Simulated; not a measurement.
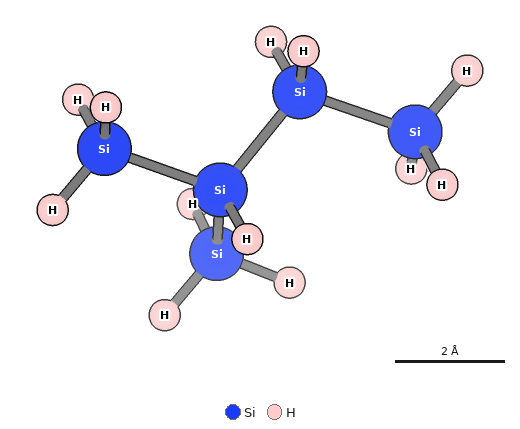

The input geometry (ball-and-stick view, seen at a tilt). Bond lengths as drawn: H–Si 1.49 Å and Si–Si 2.34 Å.

Run report: Si5H12, molecular dynamics

The run: molecular dynamics of Si5H12, SMILES [SiH3][SiH2][SiH]([SiH3])[SiH3]. Method and program: RKS PBE/6-31G*.

The geometry comes from this level: PBE0-D4/def2-TZVP.

**Input file**
```yaml
crystal:
  periodic: [false, false, false]
  atoms:
    - {symbol: Si, position_ang: [-2.743655, -0.242074, -1.378449]}
    - {symbol: Si, position_ang: [-1.078967, -1.236151, -0.072244]}
    - {symbol: Si, position_ang: [0.365779, 0.387977, 0.788428]}
    - {symbol: Si, position_ang: [1.294224, 1.610986, -0.974073]}
    - {symbol: Si, position_ang: [2.059842, -0.630500, 2.035103]}
    - {symbol: H, position_ang: [-2.118652, 0.463080, -2.529558]}
    - {symbol: H, position_ang: [-3.492566, 0.752259, -0.563838]}
    - {symbol: H, position_ang: [-3.702350, -1.253018, -1.900475]}
    - {symbol: H, position_ang: [-0.286103, -2.180652, -0.909526]}
    - {symbol: H, position_ang: [-1.696063, -2.012948, 1.040134]}
    - {symbol: H, position_ang: [-0.413650, 1.311625, 1.664228]}
    - {symbol: H, position_ang: [2.020390, 0.684705, -1.884458]}
    - {symbol: H, position_ang: [0.232063, 2.304725, -1.751058]}
    - {symbol: H, position_ang: [2.254472, 2.626665, -0.464008]}
    - {symbol: H, position_ang: [2.995653, 0.382554, 2.593759]}
    - {symbol: H, position_ang: [1.483687, -1.420556, 3.156411]}
    - {symbol: H, position_ang: [2.825896, -1.548667, 1.149632]}
basis:
  gaussian: {orbitals: "6-31G*"}
hamiltonian: {xc: {name: PBE}}
md: {timestep: 2 fs, n_steps: 30, ensemble: nvt_nose_hoover, temperature: 700, initial_velocities: maxwell_boltzmann, seed: 499}
```

Run on 4 threads of Arm Neoverse V2, 23 GiB of memory available, shared host.

Run as:
```bash
dft run in.yaml --threads 4 --pin off --events-out ev --progress --plain --max-ram 11315MiB
```

**What the program printed**
```
Functional definition: PBE
  name "PBE"
  cite "Perdew, Burke & Ernzerhof, Phys. Rev. Lett. 77, 3865 (1996) doi:10.1103/PhysRevLett.77.3865"
  parent pbe
  parameter kappa = 0.804
  parameter beta = 0.06672455060314922
  exchange = pbe_x(kappa = kappa, mu = beta*pi^2/3)
  correlation = pbe_c(beta = beta)
1566 factors; their error is unknown
mean field evaluation 1: about -39558.2729 eV, gradient 1.8e1 eV
mean field evaluation 2: about -39559.5273 eV, gradient 1.0e1 eV
mean field evaluation 4: about -39559.9785 eV, gradient 8.7e-1 eV
mean field evaluation 8: about -39559.8148 eV, gradient 1.1e-1 eV
mean field -39559.81482557 eV, -1453.7963802341 hartree, gradient 4.0e-5 eV, S^2 0.000000; 0 other end points of the search recorded, 0 dependent functions left out
the calculation of the forces begins
reference -39559.81488166 eV, -1453.7963822954 hartree; 41, 41 occupied and 78, 78 virtual orbitals, 1566 factors
md step     0: t =     0.00 fs  T =   700.0 K  F+E_penalty+E_count = -39559.81482557 eV  E_kin = 1.357230 eV  conserved = -39558.45759558 eV  (24 SCF iters)
these checks for a lower state are left out or cut short: starts, cluster_reference, orbital_swaps, neighbouring_geometries, increment
1566 factors; their error is unknown
mean field evaluation 16: about -39559.4997 eV, gradient 4.7e0 eV
mean field -39559.44474644 eV, -1453.7827800771 hartree, gradient 2.5e-5 eV, S^2 0.000000; 0 other end points of the search recorded, 0 dependent functions left out
the calculation of the forces begins
reference -39559.44480263 eV, -1453.7827821418 hartree; 41, 41 occupied and 78, 78 virtual orbitals, 1566 factors
md step     1: t =     2.00 fs  T =   541.0 K  F+E_penalty+E_count = -39559.44474644 eV  E_kin = 1.048869 eV  conserved = -39558.39590176 eV  (26 SCF iters)
[... from here on the SCF iterations and repeated set-up lines of each step are left out, up to the last step ...]
md step     2: t =     4.00 fs  T =   403.2 K  F+E_penalty+E_count = -39559.15768185 eV  E_kin = 0.781668 eV  conserved = -39558.37621333 eV  (26 SCF iters)
md step     3: t =     6.00 fs  T =   437.2 K  F+E_penalty+E_count = -39559.26435535 eV  E_kin = 0.847724 eV  conserved = -39558.41725420 eV  (26 SCF iters)
md step     4: t =     8.00 fs  T =   403.7 K  F+E_penalty+E_count = -39559.19408781 eV  E_kin = 0.782637 eV  conserved = -39558.41274556 eV  (26 SCF iters)
md step     5: t =    10.00 fs  T =   273.4 K  F+E_penalty+E_count = -39558.92789621 eV  E_kin = 0.530052 eV  conserved = -39558.39990170 eV  (26 SCF iters)
md step     6: t =    12.00 fs  T =   200.2 K  F+E_penalty+E_count = -39558.74746783 eV  E_kin = 0.388153 eV  conserved = -39558.36212603 eV  (26 SCF iters)
md step     7: t =    14.00 fs  T =   348.4 K  F+E_penalty+E_count = -39559.08730440 eV  E_kin = 0.675480 eV  conserved = -39558.41582725 eV  (26 SCF iters)
md step     8: t =    16.00 fs  T =   427.9 K  F+E_penalty+E_count = -39559.26435359 eV  E_kin = 0.829741 eV  conserved = -39558.44059862 eV  (26 SCF iters)
md step     9: t =    18.00 fs  T =   314.6 K  F+E_penalty+E_count = -39558.97217484 eV  E_kin = 0.610005 eV  conserved = -39558.37028610 eV  (26 SCF iters)
md step    10: t =    20.00 fs  T =   339.2 K  F+E_penalty+E_count = -39559.04581205 eV  E_kin = 0.657756 eV  conserved = -39558.39833313 eV  (26 SCF iters)
md step    11: t =    22.00 fs  T =   427.2 K  F+E_penalty+E_count = -39559.23334647 eV  E_kin = 0.828329 eV  conserved = -39558.41814108 eV  (26 SCF iters)
md step    12: t =    24.00 fs  T =   394.0 K  F+E_penalty+E_count = -39559.16052791 eV  E_kin = 0.763886 eV  conserved = -39558.41307814 eV  (26 SCF iters)
md step    13: t =    26.00 fs  T =   282.9 K  F+E_penalty+E_count = -39558.91228175 eV  E_kin = 0.548456 eV  conserved = -39558.38323311 eV  (26 SCF iters)
md step    14: t =    28.00 fs  T =   309.9 K  F+E_penalty+E_count = -39558.95243735 eV  E_kin = 0.600912 eV  conserved = -39558.37382109 eV  (26 SCF iters)
md step    15: t =    30.00 fs  T =   468.2 K  F+E_penalty+E_count = -39559.32255237 eV  E_kin = 0.907859 eV  conserved = -39558.44113018 eV  (26 SCF iters)
md step    16: t =    32.00 fs  T =   418.4 K  F+E_penalty+E_count = -39559.19081112 eV  E_kin = 0.811155 eV  conserved = -39558.41106824 eV  (26 SCF iters)
md step    17: t =    34.00 fs  T =   334.8 K  F+E_penalty+E_count = -39558.97431377 eV  E_kin = 0.649134 eV  conserved = -39558.36107166 eV  (26 SCF iters)
md step    18: t =    36.00 fs  T =   458.7 K  F+E_penalty+E_count = -39559.26716766 eV  E_kin = 0.889443 eV  conserved = -39558.41867477 eV  (26 SCF iters)
md step    19: t =    38.00 fs  T =   519.9 K  F+E_penalty+E_count = -39559.37960005 eV  E_kin = 1.008031 eV  conserved = -39558.41904830 eV  (26 SCF iters)
md step    20: t =    40.00 fs  T =   428.1 K  F+E_penalty+E_count = -39559.17927032 eV  E_kin = 0.829980 eV  conserved = -39558.40332227 eV  (26 SCF iters)
md step    21: t =    42.00 fs  T =   341.4 K  F+E_penalty+E_count = -39558.96761158 eV  E_kin = 0.661878 eV  conserved = -39558.36533640 eV  (26 SCF iters)
md step    22: t =    44.00 fs  T =   447.0 K  F+E_penalty+E_count = -39559.21080013 eV  E_kin = 0.866726 eV  conserved = -39558.40971556 eV  (26 SCF iters)
md step    23: t =    46.00 fs  T =   486.1 K  F+E_penalty+E_count = -39559.31686830 eV  E_kin = 0.942506 eV  conserved = -39558.44744300 eV  (26 SCF iters)
md step    24: t =    48.00 fs  T =   288.8 K  F+E_penalty+E_count = -39558.84451641 eV  E_kin = 0.559943 eV  conserved = -39558.36404522 eV  (26 SCF iters)
md step    25: t =    50.00 fs  T =   271.8 K  F+E_penalty+E_count = -39558.82772977 eV  E_kin = 0.526979 eV  conserved = -39558.38511141 eV  (26 SCF iters)
md step    26: t =    52.00 fs  T =   396.7 K  F+E_penalty+E_count = -39559.10063859 eV  E_kin = 0.769236 eV  conserved = -39558.42192572 eV  (26 SCF iters)
md step    27: t =    54.00 fs  T =   379.9 K  F+E_penalty+E_count = -39559.05071934 eV  E_kin = 0.736682 eV  conserved = -39558.41199671 eV  (26 SCF iters)
md step    28: t =    56.00 fs  T =   260.8 K  F+E_penalty+E_count = -39558.78469695 eV  E_kin = 0.505657 eV  conserved = -39558.38337049 eV  (26 SCF iters)
md step    29: t =    58.00 fs  T =   263.7 K  F+E_penalty+E_count = -39558.77034101 eV  E_kin = 0.511367 eV  conserved = -39558.36877752 eV  (26 SCF iters)
these checks for a lower state are left out or cut short: starts, cluster_reference, orbital_swaps, neighbouring_geometries, increment
1566 factors; their error is unknown
mean field -39559.11736425 eV, -1453.7707490034 hartree, gradient 1.5e-5 eV, S^2 0.000000; 0 other end points of the search recorded, 0 dependent functions left out
the calculation of the forces begins
reference -39559.11741985 eV, -1453.7707510466 hartree; 41, 41 occupied and 78, 78 virtual orbitals, 1566 factors
1566 factors; their error is unknown
mean field evaluation 256: about -39559.1174 eV, gradient 1.6e-3 eV
mean field -39559.11736425 eV, -1453.7707490034 hartree, gradient 1.5e-5 eV, S^2 0.000000; 1 other end points of the search recorded, 0 dependent functions left out
the calculation of the forces begins
reference -39559.11741985 eV, -1453.7707510466 hartree; 41, 41 occupied and 78, 78 virtual orbitals, 1566 factors
md step    30: t =    60.00 fs  T =   411.4 K  F+E_penalty+E_count = -39559.11736425 eV  E_kin = 0.797618 eV  conserved = -39558.43691370 eV  (26 SCF iters)
```

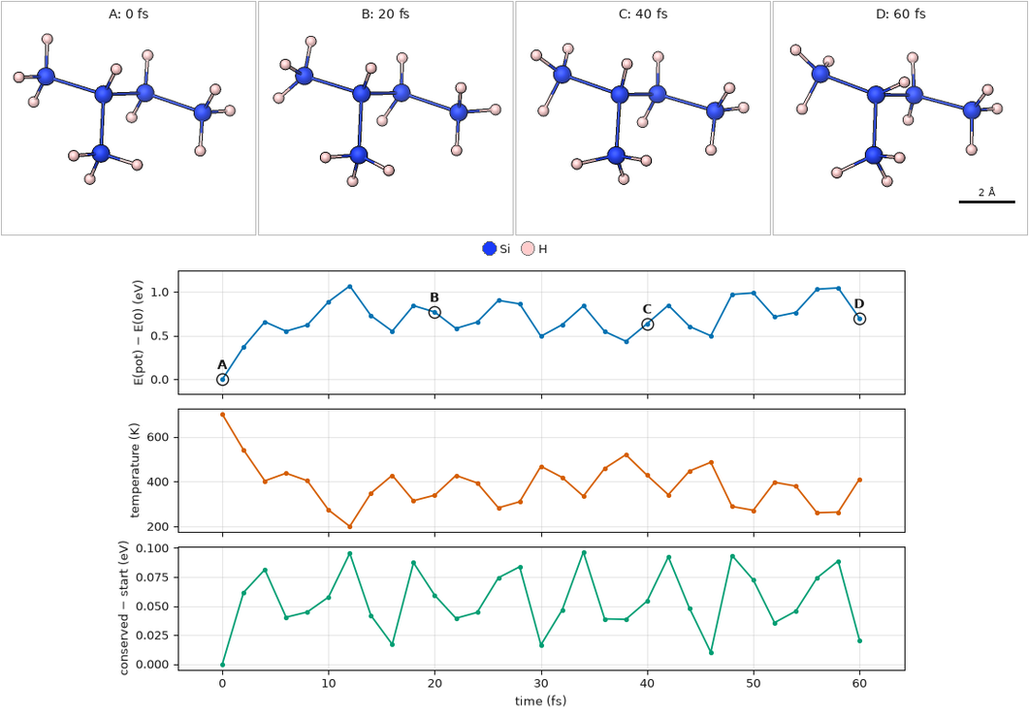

Frames of the molecular dynamics (ball-and-stick, seen at a tilt) above the curves, on which the letters mark them. The trajectory kept here has 31 frames over 60 fs. The temperature starts at 700 K, ranges from 200 to 700 K and averages 386 K over the second half. The potential energy ends 0.697 eV above its first value. The conserved quantity stays within 0.097 eV. After an unweighted best fit of the last frame on the first, the root-mean-square displacement is 0.62 Å, and H15 has moved furthest (1.11 Å).

```
Total energy: -39559.11741985 eV, -1453.7707510466 hartree
Atom 0 at    -2.686897    -0.208371    -1.252902 Å, force    -0.062664     0.267362     0.144860 eV/Å
Atom 1 at    -0.954774    -1.296639    -0.098644 Å, force    -0.159899     0.486847     0.040111 eV/Å
Atom 2 at     0.348937     0.468865     0.779167 Å, force     0.632309    -0.690375    -0.984213 eV/Å
Atom 3 at     1.283175     1.608519    -1.063091 Å, force     0.975672    -0.220183    -0.355385 eV/Å
Atom 4 at     1.925978    -0.661540     2.087411 Å, force    -0.356295    -0.201220    -0.735593 eV/Å
Atom 5 at    -2.113756     0.355407    -2.505904 Å, force     0.192081     0.256771    -0.130631 eV/Å
Atom 6 at    -3.504690     0.887947    -0.566554 Å, force     0.340644    -0.395931    -0.068858 eV/Å
Atom 7 at    -3.574446    -1.265004    -1.748491 Å, force    -0.638060    -0.422006    -0.137673 eV/Å
Atom 8 at    -0.411279    -2.296833    -1.057699 Å, force     0.320962    -0.054544    -0.171401 eV/Å
Atom 9 at    -1.432741    -2.093965     1.064773 Å, force    -0.225288    -0.120999     0.224669 eV/Å
Atom 10 at    -0.781010     1.365585     0.976538 Å, force    -0.559719     0.611066     0.976558 eV/Å
Atom 11 at     1.190638     0.776717    -2.308233 Å, force    -0.152045    -0.095282    -0.037046 eV/Å
Atom 12 at     0.456274     2.818622    -1.293274 Å, force    -0.095346     0.334658    -0.038146 eV/Å
Atom 13 at     2.783950     1.979848    -1.070714 Å, force    -0.657856    -0.048608     0.313786 eV/Å
Atom 14 at     2.440914    -0.189684     3.356403 Å, force     0.199419     0.365892     0.898549 eV/Å
Atom 15 at     1.466794    -2.076916     2.147088 Å, force    -0.171820    -0.155368     0.297563 eV/Å
Atom 16 at     3.047315    -0.725824     1.125740 Å, force     0.417905     0.081920    -0.237151 eV/Å
Dipole moment:     0.092905     0.005967     0.299027 e Å
```

**Trajectory as extended XYZ (Å, eV, eV/Å), 6 of the 31 frames kept, from step=0 to step=30**
```
17
Properties=species:S:1:pos:R:3:forces:R:3 step=0 time_fs=0.0 energy=-39559.81483 temperature=700.0
Si   -2.7437   -0.2421   -1.3784    0.0870  -0.1009   0.0884
Si   -1.0790   -1.2362   -0.0722   -0.0560   0.1602  -0.0445
Si    0.3658    0.3880    0.7884    0.0863  -0.0761  -0.0462
Si    1.2942    1.6110   -0.9741   -0.0539  -0.0526   0.1142
Si    2.0598   -0.6305    2.0351   -0.1012   0.0725  -0.0545
H    -2.1187    0.4631   -2.5296    0.0786   0.1231  -0.2007
H    -3.4926    0.7523   -0.5638   -0.1406   0.1731   0.1134
H    -3.7024   -1.2530   -1.9005   -0.1780  -0.1534  -0.1030
H    -0.2861   -2.1807   -0.9095    0.1237  -0.1792  -0.1236
H    -1.6961   -2.0129    1.0401   -0.0984  -0.1551   0.1783
H    -0.4137    1.3116    1.6642   -0.1317   0.1577   0.1502
H     2.0204    0.6847   -1.8845    0.1258  -0.1327  -0.1671
H     0.2321    2.3047   -1.7511   -0.1576   0.1305  -0.1479
H     2.2545    2.6267   -0.4640    0.1677   0.1799   0.0609
H     2.9957    0.3826    2.5938    0.1761   0.1535   0.1085
H     1.4837   -1.4206    3.1564   -0.0725  -0.1414   0.1975
H     2.8259   -1.5487    1.1496    0.1446  -0.1590  -0.1239
17
Properties=species:S:1:pos:R:3:forces:R:3 step=6 time_fs=12.0 energy=-39558.74747 temperature=200.2
Si   -2.7109   -0.2658   -1.3674   -0.4990   2.1150   1.7039
Si   -1.0639   -1.2488   -0.0638    0.2301   0.2256   0.0300
Si    0.3468    0.4103    0.8194    0.2807  -0.3331  -1.6595
Si    1.2856    1.6179   -1.0229    0.3739   2.0023   1.8906
Si    2.0418   -0.6685    2.0174   -1.2586  -1.1790  -0.1795
H    -2.1993    0.6203   -2.4307    0.3771   0.0522  -0.4344
H    -3.4195    0.8144   -0.3971    0.7852  -0.8522  -0.6232
H    -3.9272   -0.8731   -1.8170   -0.8783  -1.1139  -0.6124
H    -0.0650   -1.9703   -0.8999    0.0370  -0.4066  -0.1849
H    -1.5944   -2.1487    1.0071   -0.0913  -0.1252   0.0044
H    -0.3645    1.4434    1.5435   -0.4447   0.5491   0.9340
H     1.8012    0.6160   -1.8934    0.8282  -0.9133  -1.0744
H     0.4344    2.5850   -1.8312    0.0032  -0.3220   0.2535
H     2.4425    2.5745   -0.3415   -1.0548  -1.1185  -0.8749
H     2.5679    0.4405    2.6856    1.1684   1.6659   1.1774
H     1.1657   -1.3513    3.1019    0.7905  -0.2086  -0.5521
H     3.1952   -1.3860    1.3176   -0.6474  -0.0379   0.2015
17
Properties=species:S:1:pos:R:3:forces:R:3 step=12 time_fs=24.0 energy=-39559.16053 temperature=394.0
Si   -2.7159   -0.2471   -1.3437    0.0409   0.7677   0.8876
Si   -1.0328   -1.2660   -0.0603    0.1063  -0.5913  -0.4479
Si    0.3215    0.4474    0.8032    0.2314  -0.1236  -0.2863
Si    1.2803    1.6237   -1.0501    1.4049   0.8032   0.6776
Si    2.0069   -0.6678    2.0273    0.2643  -0.9450   0.9199
H    -2.0559    0.5181   -2.4654   -0.1022  -0.0303   0.1128
H    -3.0842    0.7831   -0.1975   -0.2187  -0.5714  -1.0620
H    -3.8876   -1.0163   -1.9142    0.1520   0.1063   0.2513
H    -0.0214   -2.0309   -0.8969   -0.1409   0.0927   0.0279
H    -1.5499   -2.3177    0.9007    0.0051   0.3296   0.0622
H    -0.2695    1.3840    1.8370   -0.0489  -0.1143  -0.2010
H     1.8025    0.6593   -2.0556   -0.1745  -0.2815  -0.1975
H     0.4446    2.6800   -1.7821    0.2363  -0.3461   0.3923
H     2.6880    2.2527   -0.5187   -1.5068  -0.3522  -0.4513
H     2.4826    0.4450    2.9470    0.1276  -0.3446  -0.0576
H     1.3659   -1.8094    2.9155    0.2518   0.9283  -0.5435
H     3.2265   -1.4399    1.4559   -0.6286   0.6727  -0.0844
17
Properties=species:S:1:pos:R:3:forces:R:3 step=18 time_fs=36.0 energy=-39559.26717 temperature=458.7
Si   -2.7083   -0.2161   -1.3033    0.1300  -1.3216  -0.8982
Si   -0.9977   -1.2987   -0.0762   -0.2041  -0.0763  -0.0382
Si    0.3088    0.4772    0.7691    0.3709  -0.3220   1.2800
Si    1.2982    1.6190   -1.0634   -0.8338  -0.8891  -0.8139
Si    1.9711   -0.6692    2.0629    1.2907   0.6931   0.4616
H    -1.9587    0.4042   -2.4831   -0.4020  -0.0382   0.2910
H    -3.2894    0.8222   -0.4334   -0.3093   0.3445   0.1518
H    -3.7846   -1.2343   -1.8431    0.6401   0.8482   0.3574
H    -0.0555   -2.1093   -0.9638   -0.2872   0.2102   0.1736
H    -1.5593   -2.2404    0.9818    0.1861   0.2685  -0.1496
H    -0.2928    1.2478    1.9955   -0.0018  -0.1272  -1.0658
H     1.5283    0.5989   -2.2503   -0.2339   0.6980   0.9261
H     0.3866    2.7196   -1.5430    0.1110  -0.0727  -0.0224
H     2.5898    2.1709   -0.6973    0.8007   0.3943   0.2298
H     2.6312    0.1882    3.2867   -0.7387  -0.7742  -1.2649
H     1.4756   -1.9512    2.6496   -0.2366  -0.0446   0.1222
H     3.1351   -1.1192    1.1706   -0.2824   0.2091   0.2595
17
Properties=species:S:1:pos:R:3:forces:R:3 step=24 time_fs=48.0 energy=-39558.84452 temperature=288.8
Si   -2.6867   -0.2028   -1.2631    0.0889  -2.0800  -1.8417
Si   -0.9739   -1.3181   -0.0942   -0.0338   0.9179   0.2252
Si    0.3262    0.4765    0.7648   -0.2513   0.2346   0.7551
Si    1.3070    1.6136   -1.0678   -3.0315  -1.9726  -0.8222
Si    1.9537   -0.6741    2.0828   -0.0627   2.0672   1.0213
H    -2.0895    0.4343   -2.5094    0.0265  -0.2590   0.1926
H    -3.5455    0.8078   -0.7914   -0.8368   1.4735   1.2804
H    -3.7600   -1.2389   -1.7402    0.7071   0.4219   0.1095
H    -0.1893   -2.1684   -1.0631   -0.1493  -0.0238   0.1671
H    -1.4844   -2.0487    1.1140   -0.0230  -0.2436  -0.1473
H    -0.6756    1.3991    1.5384    0.5635  -0.4974  -0.4226
H     1.1536    0.5960   -2.2634    0.4438   0.8034   0.7218
H     0.4120    2.7532   -1.3444   -0.3265   0.3663  -0.2298
H     2.5480    2.1627   -0.8548    2.7550   0.8439   0.3293
H     2.6031   -0.0920    3.4080   -0.5368  -0.2750  -1.0720
H     1.3779   -1.9426    2.4242   -0.2981  -1.2906   0.2131
H     2.9423   -0.6869    1.0206    0.9650  -0.4868  -0.4798
17
Properties=species:S:1:pos:R:3:forces:R:3 step=30 time_fs=60.0 energy=-39559.11736 temperature=411.4
Si   -2.6869   -0.2084   -1.2529   -0.0627   0.2674   0.1449
Si   -0.9548   -1.2966   -0.0986   -0.1599   0.4868   0.0401
Si    0.3489    0.4689    0.7792    0.6323  -0.6904  -0.9842
Si    1.2832    1.6085   -1.0631    0.9757  -0.2202  -0.3554
Si    1.9260   -0.6615    2.0874   -0.3563  -0.2012  -0.7356
H    -2.1138    0.3554   -2.5059    0.1921   0.2568  -0.1306
H    -3.5047    0.8879   -0.5666    0.3406  -0.3959  -0.0689
H    -3.5744   -1.2650   -1.7485   -0.6381  -0.4220  -0.1377
H    -0.4113   -2.2968   -1.0577    0.3210  -0.0545  -0.1714
H    -1.4327   -2.0940    1.0648   -0.2253  -0.1210   0.2247
H    -0.7810    1.3656    0.9765   -0.5597   0.6111   0.9766
H     1.1906    0.7767   -2.3082   -0.1520  -0.0953  -0.0370
H     0.4563    2.8186   -1.2933   -0.0953   0.3347  -0.0381
H     2.7839    1.9798   -1.0707   -0.6579  -0.0486   0.3138
H     2.4409   -0.1897    3.3564    0.1994   0.3659   0.8985
H     1.4668   -2.0769    2.1471   -0.1718  -0.1554   0.2976
H     3.0473   -0.7258    1.1257    0.4179   0.0819  -0.2372
```

**Key numbers**

```csv
quantity,value
outcome,finished
mean temperature over the second half,386 K
trajectory,"30 steps, 60 fs"
ensemble,nvt_nose_hoover
temperature in the input,700 K
time step,2 fs
potential energy (last step),−39559.1174 eV
SCF solution under orbital rotations (last step),stable
largest force (length of the vector) (last step),1.358 eV/Å
dipole moment (last step),1.50 D
wall time,55 s (CPU time 3.5 min)
peak memory,0.2 GiB
```

So short a trajectory is not equilibrated. The temperature stays far from the 700 K of the thermostat over the second half: the run isn't equilibrated.
